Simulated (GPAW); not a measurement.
# How little is enough? Convergence of the optics of KTaO3

Aim: the k-mesh of the sum at mesh points that the static response and the spectrum of KTaO3 need.

Method: DFT, PBE, plane-wave PAW (GPAW data sets), scalar-relativistic, RPA, optical limit, in GPAW 26.7.0.

### Step 1. The structure

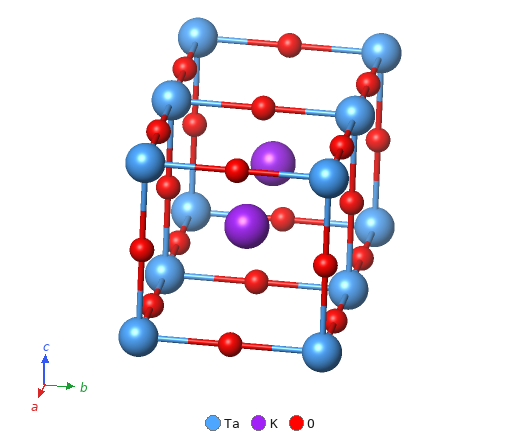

The cell as given, slightly off an axis (tantalum blue, potassium purple, oxygen red). 2×1×1 cells are drawn. Some periodic images of atoms are drawn too.

### Step 2. Ground state

The self-consistent density comes first; it also tells whether there is a gap, which decides the occupations and the need for a Drude term.

Contents of gs.py:

```python
from ase import Atoms
from ase.dft.bandgap import bandgap
from gpaw import GPAW, PW, FermiDirac

atoms = Atoms(['Ta', 'K', 'O', 'O', 'O'],
              cell=[[3.988300000000, 0.000000000000, 0.000000000000],
                    [0.000000000000, 3.988300000000, 0.000000000000],
                    [0.000000000000, 0.000000000000, 3.988300000000]],
              scaled_positions=[[0.000000000000, 0.000000000000, 0.000000000000],
                                [0.500000000000, 0.500000000000, 0.500000000000],
                                [0.000000000000, 0.000000000000, 0.500000000000],
                                [0.000000000000, 0.500000000000, 0.000000000000],
                                [0.500000000000, 0.000000000000, 0.000000000000]],
              pbc=[True, True, True])
atoms.calc = GPAW(mode=PW(550), xc='PBE', kpts={'size': (6, 6, 6), 'gamma': True},
                  occupations=FermiDirac(0.05), maxiter=150, txt='gs.txt')
print('energy (eV)', atoms.get_potential_energy())
print('Fermi level (eV)', atoms.calc.get_fermi_level())
print('valence electrons', atoms.calc.get_number_of_electrons())
print('gap (eV)', bandgap(atoms.calc, output=None)[0])
print('direct gap (eV)', bandgap(atoms.calc, direct=True, output=None)[0])
atoms.calc.write('gs.gpw')
```

On the command line:

```sh
OMP_NUM_THREADS=1 python gs.py
```

Numbers of over 12 decimals in the logs are rounded to 6 here.

Output:

```text
__  _  _
 | _ |_)|_||  |
 |__||  | ||/\| - 26.7.0

Versions:
  Python: 3.12.14
  ASE:    3.29.0
  Numpy:  2.5.5
  Scipy:  1.18.1
  Libxc:  7.0.0

Input parameters:
  mode=PW(ecut=550.0),
  kpts=MonkhorstPack(size=(6, 6, 6), gamma=True),
  maxiter=150,
  occupations=Occupations(name='fermi-dirac', width=0.05, fixmagmom=False),
  xc=XC(name='PBE')

Diagonalizing LCAO Hamiltonian
Converting LCAO to pw mode
   .---------.
[...]
|         26 |        13.486 |     0.000 |
|         27 |        13.486 |     0.000 |

Gap: 2.181 eV
Transition (v -> c):
  (s=0, k=19, n=19, [0.50, 0.50, 0.50]) -> (s=0, k=0, n=20, [0.00, 0.00, 0.00])
Direct/indirect transitions are different
Direct gap: 2.803 eV
Transition at: (s=0, k=0, n=19, [0.00, 0.00, 0.00])

--- standard output ---
energy (eV) -39.366022
Fermi level (eV) 6.454180
valence electrons 40.0
gap (eV) 2.181279
direct gap (eV) 2.803417
[key lines of the parts left out:]
Converged in 9 steps
Free energy:     -39.366022
dipole moment: (-36.847144, -36.847144, -36.847144)  # |e|*Ang
```

Run time: 17 s. Hardware: 1 thread of Arm Neoverse V2, shared host; peak memory 0.17 GiB.

There is a gap, 2.18 eV on this mesh (points off the mesh can give less), so no carriers' term is needed.

### Step 3. Bands for the response

At the fixed density, many empty bands are solved on the mesh of the response, since the spectrum sums over them.

Contents of nscf.py:

```python
from ase.dft.bandgap import bandgap
from gpaw import GPAW, FermiDirac

calc = GPAW('gs.gpw').fixed_density(kpts={'size': (8, 8, 8), 'gamma': True}, nbands=62, convergence={'bands': 56},
                                    occupations=FermiDirac(0.001), txt='nscf.txt')
print('gap (eV)', bandgap(calc, output=None)[0])
print('direct gap (eV)', bandgap(calc, direct=True, output=None)[0])
print('top band over the Fermi level (eV)', min(calc.get_eigenvalues(kpt=k)[55] for k in range(len(calc.get_ibz_k_points()))) - calc.get_fermi_level())
calc.write('full.gpw', mode='all')
```

On the command line:

```sh
OMP_NUM_THREADS=1 python nscf.py
```

Output:

```text
Diagonalizing LCAO Hamiltonian
Converting LCAO to pw mode
convergence criteria:
- Maximum integral of absolute [eigenst]ate change: 4e-08 eV^2 / valence electron
maximum number of iterations: 150

SCF iterations
|iter     |      energy | eigst |  dens |
|iter:   1||             | +3.40 |       |
|iter:   2||             | +2.20 |       |
|iter:   3||             | +0.91 |       |
[...]
|iter:  11||             | -6.54 |       |
|iter:  12||             | -7.33 |       |
|iter:  13||             | -7.73c|       |
SCF steps: 13
  __  _  _
 | _ |_)|_||  |
 |__||  | ||/\| - 26.7.0

Versions:
  Python: 3.12.14
  ASE:    3.29.0
  Numpy:  2.5.5
  Scipy:  1.18.1
  Libxc:  7.0.0

Input parameters:
  mode=PW(ecut=550.0),
  convergence={'bands': 56},
  gpts=array([24, 24, 24]),
  kpts=MonkhorstPack(size=(8, 8, 8), gamma=True),
  maxiter=150,
  nbands=62,
  occupations=Occupations(name='fermi-dirac', width=0.001, fixmagmom=False),
  parallel={},
  xc=XC(name='PBE')

--- standard output ---
gap (eV) 2.181279
direct gap (eV) 2.803417
top band over the Fermi level (eV) 31.090780
```

Run time: 77 s. Hardware: 1 thread; peak memory 0.25 GiB.

### Step 4. Dielectric function, RPA

Local fields let the induced charge screen the field inside the cell, which as a rule lowers ε, most along directions where the density is uneven.

Contents of df.py:

```python
from gpaw.response.df import DielectricFunction

df = DielectricFunction('full.gpw', frequencies={'type': 'nonlinear', 'domega0': 0.03, 'omega2': 8},
                        ecut=70,
                        eta=0.12,
                        nbands=56,
                        txt='df.txt')
for direction in ['x']:
    df.get_dielectric_function(xc='RPA', direction=direction, filename=f'df_{direction}.csv')
```

On the command line:

```sh
OMP_NUM_THREADS=1 python df.py
```

Output:

```text
Using integrator: PointIntegrator
NonLinearFrequencyDescriptor(from 0.000 to 102.839 eV, 543 points)
Nonperiodic BCs:  [False False False]
Using integrator: PointIntegrator
NonLinearFrequencyDescriptor(from 0.000 to 102.839 eV, 543 points)
Nonperiodic BCs:  [False False False]

Calculating chi0 body with:
    Ground state adapter containing:
    Number of spins: 1
    Number of kpoints: 512
    Number of irreducible kpoints: 35
    Number of completely occupied states: 20
    Number of partially occupied states: 20

    Linear response parametrization:
    q_c: [0.0, 0.0, 0.0]
[...]
Calculating chi0 optical extensions with:
    Ground state adapter containing:
    Number of spins: 1
    Number of kpoints: 512
    Number of irreducible kpoints: 35
    Number of completely occupied states: 20
    Number of partially occupied states: 20

    Linear response parametrization:
    Number of frequency points: 543
    Planewave cutoff: 70.0
    Number of bands: 56
    Number of planewaves: 81
    Broadening (eta): 0.12
Integrating chi0 head and wings.

Symmetries of q_c:
    Direct symmetries (Uq -> q): 48
    Indirect symmetries (TUq -> q): 0
In total 48 allowed symmetries.

35 groups of equivalent kpoints. 93.1640625% reduction.

Integral kind: spectral function wings
```

The job ended after 16 s (1 thread; peak memory 0.44 GiB).

The Im ε, E ∥ x has structure finer than the step of the table below, so its rows give means over 1 eV, whole bins alone (the curve runs from 0 to 14.0 eV). Peaks (eV: height): 3.9: 6.11, 5.1: 6.72, 6.0: 6.04, 8.2: 2.84, 10.4: 5.46.

Values under the direct gap are tails of Lorentzian lines. Table of Im ε, E ∥ x by photon energy; means over each step:

| photon energy (eV) | Im ε, E ∥ x |
| --- | --- |
| 1 | 0.0321 |
| 2 | 0.114 |
| 3 | 1.19 |
| 4 | 3.74 |
| 5 | 4.23 |
| 6 | 4.50 |
| 7 | 1.26 |
| 8 | 2.01 |
| 9 | 3.51 |
| 10 | 4.18 |
| 11 | 2.66 |
| 12 | 1.62 |
| 13 | 1.69 |

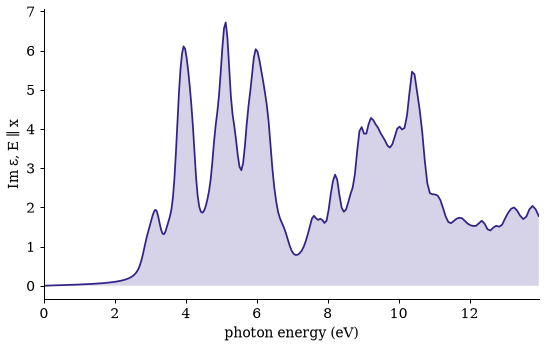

Im ε, E ∥ x, plotted against photon energy.

### Step 5. K-mesh of the sum at mesh points

A plain sum over mesh points converges slowly, because sharp features of the joint density of states are sampled at few places.

df.py is that of step 4.

Each run of this series follows a band step on its own mesh, and only the first axis is run.

| k-mesh of the sum at mesh points | electronic dielectric constant ε∞, mean over x, y and z (by symmetry where fewer were run) | against the last (%) | curve against the last (%) | time | memory (GiB) |
| --- | --- | --- | --- | --- | --- |
| 4×4×4 | 5.095 | +7.99 | 54.4 | 30 s | 0.44 |
| 5×5×5 | 4.849 | +2.79 | 38.9 | 30 s | 0.44 |
| 6×6×6 | 4.764 | +0.98 | 32.9 | 57 s | 0.44 |
| 7×7×7 | 4.734 | +0.33 | 29.8 | 56 s | 0.44 |
| 8×8×8 | 4.723 | +0.10 | 25.6 | 94 s | 0.44 |
| 10×10×10 | 4.718 | +0.00 | 0.0 | 2.5 min | 0.45 |

The curve's departure is the area between Im ε of a run and of the last, over the area under the last, as far as both reach. Times are for 1 thread of Arm Neoverse V2, shared host, the bands' step included.

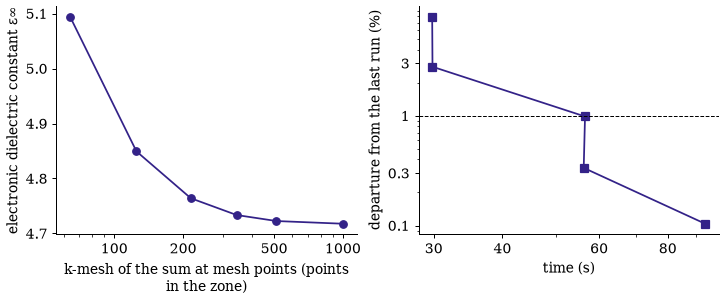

The result against the k-mesh of the sum at mesh points, and its departure from the last run against time; the dashed line marks 1 %.

The Im ε has structure finer than the step of the table below, so its rows give means over 1 eV, whole bins alone (the curve runs from 0 to 14.0 eV). Peaks (eV: height): 4×4×4 3.1: 7.32, 5.2: 11.7, 6.2: 4.36, 7.6: 3.90, 8.6: 6.73, 9.0: 7.36, 10.0: 3.93; 7×7×7 3.1: 2.39, 4.1: 7.09, 5.4: 7.18, 6.1: 5.59, 8.3: 3.37, 9.2: 4.70, 10.8: 5.11; 10×10×10 3.7: 4.82, 4.7: 5.76, 5.5: 5.92, 6.1: 5.57, 10.1: 5.52, 12.1: 2.47.

The runs together. Im ε against photon energy; means over each step:

| photon energy (eV) | 4×4×4 | 7×7×7 | 10×10×10 |
| --- | --- | --- | --- |
| 1 | 0.0467 | 0.0328 | 0.0317 |
| 2 | 0.219 | 0.121 | 0.109 |
| 3 | 3.72 | 1.36 | 1.22 |
| 4 | 1.19 | 4.08 | 3.46 |
| 5 | 5.93 | 3.77 | 4.33 |
| 6 | 3.51 | 4.41 | 4.62 |
| 7 | 1.85 | 1.39 | 1.26 |
| 8 | 2.45 | 2.16 | 1.91 |
| 9 | 5.67 | 3.44 | 3.47 |
| 10 | 2.78 | 3.49 | 4.61 |
| 11 | 1.72 | 3.29 | 2.11 |
| 12 | 1.47 | 1.68 | 1.96 |
| 13 | 1.92 | 1.58 | 1.70 |

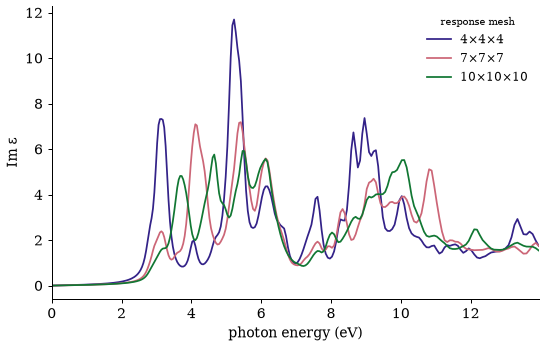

Im ε against photon energy.

From 6×6×6 on, the result stays within 1 % of the last run, at 38 % of its time. The curve still moves by 26 % between the last two runs.

### Step 6. What came out

```
k-mesh of the sum at mesh points : 6×6×6 (4.764, 57 s)
```

In words: Settings that hold the static response within 1 %: k-mesh of the sum at mesh points: 6×6×6. The cheapest run is off by 8.0 %. The other settings weren't varied here. Convergence concerns the numerics only. Excitons and phonon-assisted transitions are missing; PBE gaps are as a rule too small, which pulls the onset down and ε∞ up. Spin-orbit coupling is left out although heavy atoms are present. The sum runs over mesh points, so small or evenly spaced maxima can still be ripples of the mesh. In this version of GPAW the matrix elements of the optical limit are incomplete, which can lower ε − 1 by up to a tenth where first-row anions or d states rule, and shift it by more in d metals.

[Machine, clock and banner lines and Python warnings are left out of the logs.]

[Logs are printed without paths, hosts, clocks, repeated set-up lines and the standing remarks that a program may print on its own settings, such as how far it seeks lower states.]

[Hosts, paths, dates, database ids (printed as entryN), source tags and the programs' standing remarks are cut or masked in the printed files.]
